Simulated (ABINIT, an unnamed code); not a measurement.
**BeSe (F-43m): the LO frequency by hand**

Aim: work out the LO frequency and the static dielectric constant of BeSe (F-43m) from one linear-response run, then check them.

Program: ABINIT 10.8.3. Level of theory: DFT PBE, scalar-relativistic, plane waves, SG15 norm-conserving pseudopotentials. Results are calculated unless marked as measured.

The database entry behind the starting cell differs from later determinations by our own check (about 1.3 % short), so it need not match the best structure at ambient conditions.

### 1. Set-up

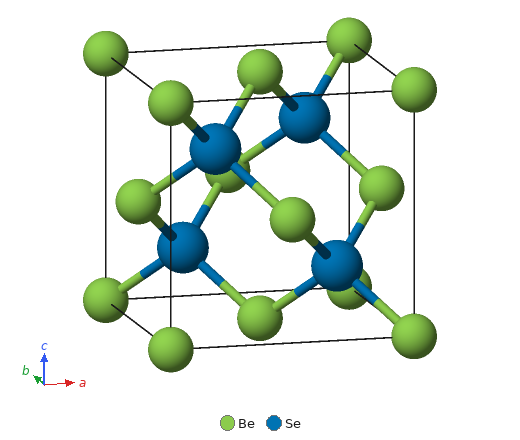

The starting structure, seen slightly off an axis (beryllium green, selenium blue). This picture shows the conventional cell, with its axes. Bonds to atoms that aren't drawn are left out. Some periodic images of atoms are drawn too.

This is the cell after its relaxation at this level of theory, not the database cell from which that began.

### 2. What the response run gave

A linear-response run on the relaxed cell, with the response to an electric field; only its zone-centre results are used. Cutoff 40 Ha, k mesh 8×8×8.

Numbers of over 12 decimals in the logs are rounded to 6 here.

Output:

```text
[banners, grids, parts of the stress and lines that vanish by symmetry left out]
- input  file    -> dfpt_gamma.abi
- output file    -> dfpt_gamma.abo
- root for input  files -> dfpt_gammai
[...]
DATASET    1 : space group F-4 3 m (#216); Bravais cF (face-center cubic)
[...]
nfft =       64000          nkpt =         260
[...]
DATASET    2 : space group F-4 3 m (#216); Bravais cF (face-center cubic)
[...]
nfft =       64000          nkpt =         260
[...]
== DATASET  1 ==================================================================
[...]
cutoff_energies: {ecut:  40.0, pawecutdg:  -1.0, }
[...]
- 34.00000   6.00000  150415                  znucl, zion, pspdat
[...]
Perturbation : derivative vs k along direction   1
[...]
-ETOT  1  -14.438425273654     -1.444E+01 1.589E-01 0.000E+00
 ETOT  2  -14.448789779473     -1.036E-02 4.154E-04 0.000E+00
 ETOT  3  -14.448797938837     -8.159E-06 1.867E-06 0.000E+00
 ETOT  4  -14.448797954703     -1.587E-08 5.788E-09 0.000E+00
 ETOT  5  -14.448797954748     -4.470E-11 2.675E-11 0.000E+00
[...]
At SCF step   10   max residual=  9.98E-21 < tolwfr=  1.00E-20 =>converged.
[...]
Perturbation : derivative vs k along direction   2
[...]
-ETOT  1  -14.438451171001     -1.444E+01 1.709E-01 0.000E+00
[...]
At SCF step   10   max residual=  9.98E-21 < tolwfr=  1.00E-20 =>converged.
[...]
Perturbation : derivative vs k along direction   3
[...]
-ETOT  1  -14.438425272401     -1.444E+01 1.589E-01 0.000E+00
[...]
At SCF step   10   max residual=  9.98E-21 < tolwfr=  1.00E-20 =>converged.
[...]
1        1       2.0756660786    0.0000000000
     1        2      -1.0378330393    0.0000000000
     1        3      -1.0378330393   -0.0000000000
     2        1      -1.0378330393    0.0000000000
     2        2       2.0756660786   -0.0000000000
     2        3       1.0378330393    0.0000000000
     3        1      -1.0378330393   -0.0000000000
     3        2       1.0378330393    0.0000000000
     3        3       2.0756660786    0.0000000000
[...]
== DATASET  2 ==================================================================
[...]
cutoff_energies: {ecut:  40.0, pawecutdg:  -1.0, }
[...]
Perturbation : displacement of atom   1   along direction   1
[...]
-ETOT  1   5.185409     -1.938E+03 4.322E+01 1.128E+03
[...]
At SCF step    9       vres2   =  9.16E-11 < tolvrs=  1.00E-10 =>converged.
[...]
Perturbation : displacement of atom   2   along direction   1
[...]
-ETOT  1   3.777000     -2.150E+02 1.258E+00 6.374E+02
[...]
At SCF step    9       vres2   =  5.25E-11 < tolvrs=  1.00E-10 =>converged.
[...]
Perturbation : homogeneous electric field along direction   1
[...]
-ETOT  1  -109.74905532715     -1.097E+02 5.414E+00 3.435E+04
[...]
ETOT  9  -117.63797716120     -1.238E-11 6.523E-14 2.651E-09
 ETOT 10  -117.63797716120     -4.832E-13 9.611E-16 3.251E-11
 At SCF step   10       vres2   =  3.25E-11 < tolvrs=  1.00E-10 =>converged.
[...]
Dielectric tensor, in cartesian coordinates,
[...]
1    4   1    4         6.0991319705        -0.0000000000
   1    4   2    4        -0.0000000000        -0.0000000000
   1    4   3    4         0.0000000000        -0.0000000000
   2    4   1    4        -0.0000000000        -0.0000000000
   2    4   2    4         6.0991319705        -0.0000000000
   2    4   3    4        -0.0000000000        -0.0000000000
   3    4   1    4         0.0000000000        -0.0000000000
   3    4   2    4        -0.0000000000        -0.0000000000
   3    4   3    4         6.0991319705        -0.0000000000
  Effective charges, in cartesian coordinates,
[...]
1    1   1    4         1.5647027532         0.0000000000
   2    1   1    4         0.0000000000         0.0000000000
   3    1   1    4        -0.0000000000         0.0000000000
   1    2   1    4        -1.5776359038         0.0000000000
   2    2   1    4        -0.0000000000         0.0000000000
[...]
Effective charges, in cartesian coordinates,
[...]
2    4   1    2        -0.0000000000         0.0000000000
   3    4   1    2         0.0000000000         0.0000000000
   1    4   2    2        -0.0000000000         0.0000000000
   2    4   2    2        -1.5776358657         0.0000000000
   3    4   2    2         0.0000000000         0.0000000000
   1    4   3    2         0.0000000000         0.0000000000
   2    4   3    2        -0.0000000000         0.0000000000
   3    4   3    2        -1.5776358657         0.0000000000
  Phonon wavevector (reduced coordinates) :  0.00000  0.00000  0.00000
 Phonon energies in Hartree :
[...]
Phonon frequencies in cm-1    :
-  3.951635E+00  3.951635E+00  3.951635E+00  4.924612E+02  4.924612E+02
-  4.924612E+02
  Phonon at Gamma, with non-analyticity in the
[...]
Phonon energies in Hartree :
[...]
Phonon frequencies in cm-1    :
-  3.951635E+00  3.951635E+00  3.993789E+00  4.924612E+02  4.924612E+02
-  5.593365E+02
  Phonon at Gamma, with non-analyticity in the
[...]
Phonon energies in Hartree :
[...]
Phonon frequencies in cm-1    :
-  3.951635E+00  3.951635E+00  3.993789E+00  4.924612E+02  4.924612E+02
-  5.593365E+02
  Phonon at Gamma, with non-analyticity in the
[...]
Phonon energies in Hartree :
[...]
Phonon frequencies in cm-1    :
-  3.951635E+00  3.951635E+00  3.993789E+00  4.924612E+02  4.924612E+02
-  5.593365E+02
[...]
fcart2     0.0000000000E+00  0.0000000000E+00  0.0000000000E+00
           strten2     0.0000000000E+00  0.0000000000E+00  0.0000000000E+00
================================================================================
```

| quantity | value |
| --- | --- |
| cell volume Ω (Å³) | 34.775 |
| mass of Be (u) | 9.012 |
| mass of Se (u) | 78.971 |
| Born charge of Be, raw (e) | 1.565 |
| Born charge of Se, raw (e) | -1.578 |
| ε∞ | 6.099 |
| ω(TO) after the sum rule (cm⁻¹) | 492.5 |

### 3. The calculation

The charges must sum to zero over the cell; taking off their mean, -0.006 e, leaves Z* = 1.571 e on Be. In the polar mode Be moves against Se, so the reduced mass is μ = 9.01 × 78.97 / 87.98 = 8.089 u.

A longitudinal wave builds up a field that adds to the restoring force: ω(LO)² = ω(TO)² + 4π Z*² / (μ Ω ε∞), in Hartree atomic units. With μ = 14745 electron masses and Ω = 234.67 bohr³ the second term is 1.4698e-06 Ha², or 70799 cm⁻² (1 Ha = 219474.6 cm⁻¹).

So ω(LO) = √(242517 + 70799) = 559.7 cm⁻¹, and by the Lyddane-Sachs-Teller relation ε₀ = ε∞ (ω(LO)/ω(TO))² = 7.88.

### 4. Check against the program

The analysis program adds the same non-analytic term to the full matrix.

Output:

```text
[banners, grids, parts of the stress and lines that vanish by symmetry left out]
-outvars_anaddb: echo values of input variables ----------------------

 Flags :
[...]
Dielectric Tensor and Effective Charges
[...]
Effective charge tensors after
[...]
Phonon wavevector (reduced coordinates) :  0.00000  0.00000  0.00000
 Phonon energies in Hartree :
[...]
Phonon energies in meV     :
-  0.000000E+00  0.000000E+00  0.000000E+00  6.105751E+01  6.105751E+01
-  6.105751E+01
 Phonon frequencies in cm-1    :
-  0.000000E+00  0.000000E+00  0.000000E+00  4.924620E+02  4.924620E+02
-  4.924620E+02
 Phonon frequencies in Thz     :
-  0.000000E+00  0.000000E+00  0.000000E+00  1.476364E+01  1.476364E+01
-  1.476364E+01
 Phonon energies in Kelvin  :
-  0.000000E+00  0.000000E+00  0.000000E+00  7.085430E+02  7.085430E+02
-  7.085430E+02
[...]
-  1  0.00000000E+00  3.85252748E-07 -2.49716508E-03
-     0.00000000E+00  0.00000000E+00  0.00000000E+00
-  2  0.00000000E+00  3.85252756E-07 -2.49716514E-03
-     0.00000000E+00  0.00000000E+00  0.00000000E+00
[...]
-  1  0.00000000E+00 -2.49716508E-03 -3.85252748E-07
-     0.00000000E+00  0.00000000E+00  0.00000000E+00
-  2  0.00000000E+00 -2.49716513E-03 -3.85252756E-07
-     0.00000000E+00  0.00000000E+00  0.00000000E+00
[...]
-  1  2.49716511E-03  0.00000000E+00  0.00000000E+00
-     0.00000000E+00  0.00000000E+00  0.00000000E+00
-  2  2.49716516E-03  0.00000000E+00  0.00000000E+00
-     0.00000000E+00  0.00000000E+00  0.00000000E+00
[...]
-  1  2.60450402E-07  6.02252560E-07 -7.39155579E-03
-     0.00000000E+00  0.00000000E+00  0.00000000E+00
-  2  0.00000000E+00  0.00000000E+00  8.43642916E-04
-     0.00000000E+00  0.00000000E+00  0.00000000E+00
[...]
-  1  1.88882705E-06  7.39155555E-03  6.02319096E-07
-     0.00000000E+00  0.00000000E+00  0.00000000E+00
-  2 -2.15583242E-07 -8.43642889E-04  0.00000000E+00
-     0.00000000E+00  0.00000000E+00  0.00000000E+00
[...]
-  1  7.39155557E-03 -1.88884827E-06  2.60296494E-07
-     0.00000000E+00  0.00000000E+00  0.00000000E+00
-  2 -8.43642891E-04  2.15585664E-07  0.00000000E+00
-     0.00000000E+00  0.00000000E+00  0.00000000E+00
[...]
-     1          0.000000    -0.000000     0.000000     0.000000
-     2         -0.000000     0.000000     0.000000     0.000000
-     3         -0.000000    -0.000000    -0.000000     0.000000
-     4          0.000061     0.000142    -1.739205     1.739205
-     5          0.000444     1.739205     0.000142     1.739205
-     6          1.739205    -0.000444     0.000061     1.739205
[...]
-   1     Real    0.0000E+00  0.0000E+00  0.0000E+00  0.0000E+00  0.0000E+00  0.0000E+00  0.0000E+00
[...]
-  6.940022E+01
 Phonon frequencies in cm-1    :
-  0.000000E+00  0.000000E+00  0.000000E+00  4.924620E+02  4.924620E+02
-  5.597505E+02
 Phonon frequencies in Thz     :
-  0.000000E+00  0.000000E+00  0.000000E+00  1.476364E+01  1.476364E+01
-  1.678090E+01
 Phonon energies in Kelvin  :
-  0.000000E+00  0.000000E+00  0.000000E+00  7.085430E+02  7.085430E+02
-  8.053561E+02
[...]
-  1  0.00000000E+00  3.85178417E-07 -2.49716508E-03
-     0.00000000E+00  0.00000000E+00  0.00000000E+00
-  2  0.00000000E+00  3.85178425E-07 -2.49716514E-03
-     0.00000000E+00  0.00000000E+00  0.00000000E+00
[...]
Phonon at Gamma, with non-analyticity in the
[...]
Phonon energies in Hartree :
[...]
Phonon energies in meV     :
-  0.000000E+00  0.000000E+00  0.000000E+00  6.105751E+01  6.105751E+01
-  6.940022E+01
 Phonon frequencies in cm-1    :
-  0.000000E+00  0.000000E+00  0.000000E+00  4.924620E+02  4.924620E+02
-  5.597505E+02
 Phonon frequencies in Thz     :
-  0.000000E+00  0.000000E+00  0.000000E+00  1.476364E+01  1.476364E+01
-  1.678090E+01
 Phonon energies in Kelvin  :
-  0.000000E+00  0.000000E+00  0.000000E+00  7.085430E+02  7.085430E+02
-  8.053561E+02
[...]
Phonon at Gamma, with non-analyticity in the
[...]
Phonon energies in Hartree :
[...]
Phonon energies in meV     :
-  0.000000E+00  0.000000E+00  0.000000E+00  6.105751E+01  6.105751E+01
-  6.940022E+01
 Phonon frequencies in cm-1    :
-  0.000000E+00  0.000000E+00  0.000000E+00  4.924620E+02  4.924620E+02
-  5.597505E+02
 Phonon frequencies in Thz     :
-  0.000000E+00  0.000000E+00  0.000000E+00  1.476364E+01  1.476364E+01
-  1.678090E+01
 Phonon energies in Kelvin  :
-  0.000000E+00  0.000000E+00  0.000000E+00  7.085430E+02  7.085430E+02
-  8.053561E+02
[...]
-  1  0.00000000E+00 -2.49716492E-03  9.86914677E-07
-     0.00000000E+00  0.00000000E+00  0.00000000E+00
-  2  0.00000000E+00 -2.49716497E-03  9.86918742E-07
-     0.00000000E+00  0.00000000E+00  0.00000000E+00
[...]
-  1  2.49716511E-03  0.00000000E+00  0.00000000E+00
-     0.00000000E+00  0.00000000E+00  0.00000000E+00
-  2  2.49716516E-03  0.00000000E+00  0.00000000E+00
-     0.00000000E+00  0.00000000E+00  0.00000000E+00
[...]
-  1  1.22535938E-03  4.50507563E-03 -5.73043501E-03
-     0.00000000E+00  0.00000000E+00  0.00000000E+00
-  2 -1.39857669E-04 -5.14191497E-04  6.54049166E-04
-     0.00000000E+00  0.00000000E+00  0.00000000E+00
[...]
-  1  5.90947482E-03 -4.01592976E-03 -1.89354506E-03
-     0.00000000E+00  0.00000000E+00  0.00000000E+00
-  2 -6.74484061E-04  4.58362325E-04  2.16121737E-04
-     0.00000000E+00  0.00000000E+00  0.00000000E+00
[...]
Direction                     Dielectric constant
[...]
0.00000   0.00000   1.00000      7.87973342
   1.00000   1.00000   1.00000      7.87973342
-
```

| quantity | by hand | program |
| --- | --- | --- |
| ω(LO) (cm⁻¹) | 559.7 | 559.8 |
| ε₀ | 7.88 | 7.88 |

### 5. Results

```yaml
to_mode: 492.5 cm⁻¹
lo_mode: 559.8 cm⁻¹
static_dielectric_constant: 7.880
```

In words: The LO mode of BeSe (F-43m) lies at 560 cm⁻¹, 67 cm⁻¹ above the TO mode; the formula meets the program within 0.1 cm⁻¹, as it must for a cubic crystal with one polar mode. ω(LO)² − ω(TO)² goes with Z*²/ε∞: an error of 5 % in ε∞ would move the LO mode by 3.0 cm⁻¹, and semilocal functionals tend to overestimate ε∞. These are harmonic values at zero temperature, at the volume of this functional, for the structure held cubic; stability elsewhere in the zone is no part of this calculation.

Wall times in the study that this comes from, which may hold more runs than are used here (ABINIT, PBE, BeSe, 2 atoms, k-mesh 8×8×8, cutoff 40 Ha), on shared hosts:

| run | hardware | wall time |
| --- | --- | --- |
| single point | 2 MPI ranks of Arm Neoverse N1 | 18 s |
| zone-centre linear response | 2 MPI ranks of Arm Neoverse N1 | 8.2 min |
| zone-centre analysis | 1 thread of Arm Neoverse N1 | 0.58 s |

Each time is that of one step. Some steps read the files of earlier runs, which need not all be listed here.

[Host names and launcher messages were left out of these logs when they were recorded.]

[Logs are printed without paths, hosts, clocks, repeated set-up lines and the standing remarks that a program may print on its own settings, such as how far it seeks lower states.]

[Hosts, paths, dates, database ids (printed as entryN), source tags and the programs' standing remarks are cut or masked in the printed files.]
